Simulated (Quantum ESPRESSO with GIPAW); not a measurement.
# ³¹P powder pattern of P₃N₅ at rest

P₃N₅, monoclinic, space group C2/c (No. 15). The magnetic shielding tensors come from a GIPAW calculation (PBEsol, Quantum ESPRESSO), after the atoms had been relaxed in the given cell. The plot shows what one of the P sites, P(2), would give in a powder that doesn't spin, from the shielding tensor alone; couplings to other nuclei are left out, and 3.8 ppm of broadening is added. No reference line is used, so all values count from the isotropic shift.

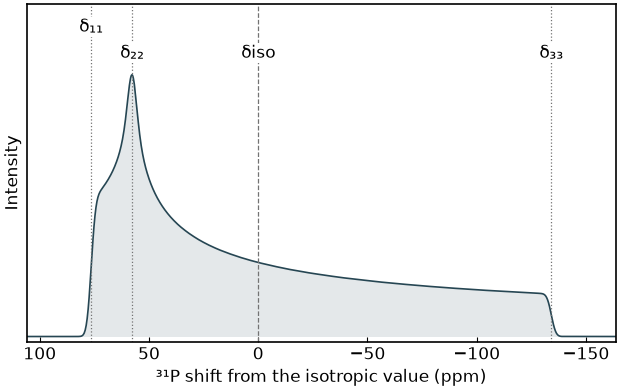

P(2) has four N at 1.55 to 1.71 Å. The pattern's two ends give δ₁₁ = 76.5 ppm and δ₃₃ = −134.2 ppm, its peak δ₂₂ = 57.7 ppm. The span is 210.7 ppm. Fast spinning at the magic angle would gather all this into one line at zero, the mean of the three. The structure is taken as given: this run doesn't tell whether it is the form that the compound takes at room conditions.

Measured cost of this study's runs, whether or not they are used above (PBEsol, P3N5, 16 atoms, k-mesh 4×4×3, cutoff 55 Ry), all on 4 MPI ranks of Arm Neoverse V1, shared host:

| program | run | wall time |
| --- | --- | --- |
| Quantum ESPRESSO's pw.x | SCF | 2 min |
| Quantum ESPRESSO's gipaw.x | NMR shieldings | 21 min |

Each time is that of one step. Some steps read the files of earlier runs, which need not all be listed here.

[This study's Quantum ESPRESSO runs used a patched development version (8.0dev).]
